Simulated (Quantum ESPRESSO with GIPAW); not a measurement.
# Calculated ²⁹Si NMR of Si

Si, cubic, space group I4̄3m (No. 217). The magnetic shielding tensors come from a GIPAW calculation (PBEsol, Quantum ESPRESSO), after the atoms had been relaxed in the given cell. A straight line, fitted to 6 measured shifts of other solids with a scatter of 4.8 ppm, turns shielding into shift; the zero is tetramethylsilane. The spectrum is drawn from the tensors for spinning at 10 kHz in 18.8 T, with lines 0.80 ppm wide; couplings between nuclei are left out.

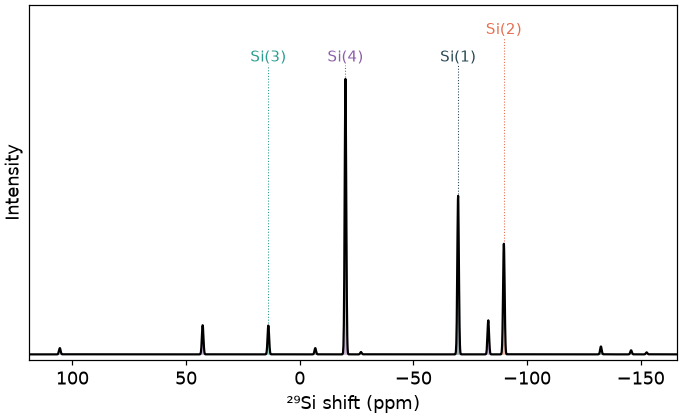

| site | neighbours | atoms in the computed cell | shift (ppm) |
| --- | --- | --- | --- |
| Si(3) | four Si at 2.36 Å | 1 | 13.8 |
| Si(4) | four Si at 2.34 to 2.40 Å | 12 | −20.1 |
| Si(1) | four Si at 2.36 Å | 6 | −69.7 |
| Si(2) | four Si at 2.34 to 2.36 Å | 4 | −89.8 |

A line together with its sidebands counts the atoms of its site, here 1 : 12 : 6 : 4 from left to right. Si(2) is the most shielded site and therefore stands farthest to the right. The lines at multiples of 62.8 ppm to either side of a main line are spinning sidebands; faster spinning would move them out and weaken them. Si normally takes another structure (Fd3̄m).

Wall times in the study that this comes from, which may hold more runs than are used here (PBEsol, Si, 23 atoms, k-mesh 5×5×5, cutoff 55 Ry), all on 8 MPI ranks of Arm Neoverse V2, shared host:

| program | run | wall time |
| --- | --- | --- |
| Quantum ESPRESSO's pw.x | SCF | 3.1 min |
| Quantum ESPRESSO's gipaw.x | NMR shieldings | 24 min |

Each time is that of one step. Some steps read the files of earlier runs, which need not all be listed here.

[This study's Quantum ESPRESSO runs used a patched development version (8.0dev).]
